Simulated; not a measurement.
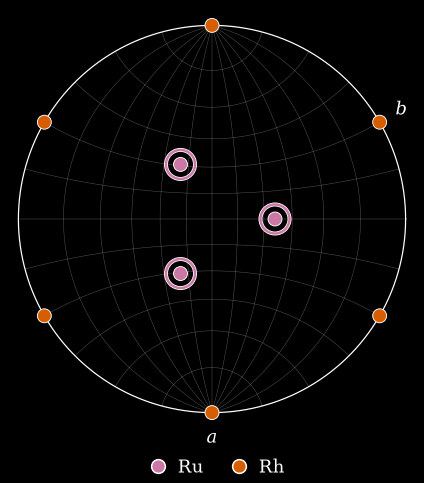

For RuRh, the input geometry of an electronic-structure calculation (not necessarily at equilibrium): directions from one rhodium atom at (2/3, 1/3, 0) to its bonded neighbours, in stereographic projection down c (filled: above the plane of the page or in it, open: below). Geometry calculated from the standardised cell; symmetry tolerance 0.002 Å.

Neighbours are counted up to 2.98 Å for Ru, 3.03 Å for Rh.

```
CELL_PARAMETERS angstrom
2.70942 0.00000 0.00000
-1.35471 2.34642 0.00000
0.00000 0.00000 4.29837
ATOMIC_POSITIONS crystal
Ru 0.00000 0.00000 0.50000
Rh 0.66667 0.33333 0.00000
```

> How many neighbours are there, and at what angles?

12: 6 Ru at 2.66 Å, 6 Rh at 2.71 Å. Angles between bonds: 59° (12×), 60° (6×), 61° (6×), 90° (12×), 108° (3×), 120° (6×), 121° (12×), 146° (6×), 180° (3×).

> What is the site's symmetry in the crystal?

Point group -6m2 (D3h), order 12: one −6 axis, three twofold axes, four mirror planes. In P-6m2 (No. 187) this is Wyckoff position 1e.

Time and hardware: the r2SCAN single point behind this (2 atoms in its input) took 66 s of wall time on one thread (processor not recorded). The program was a development build.
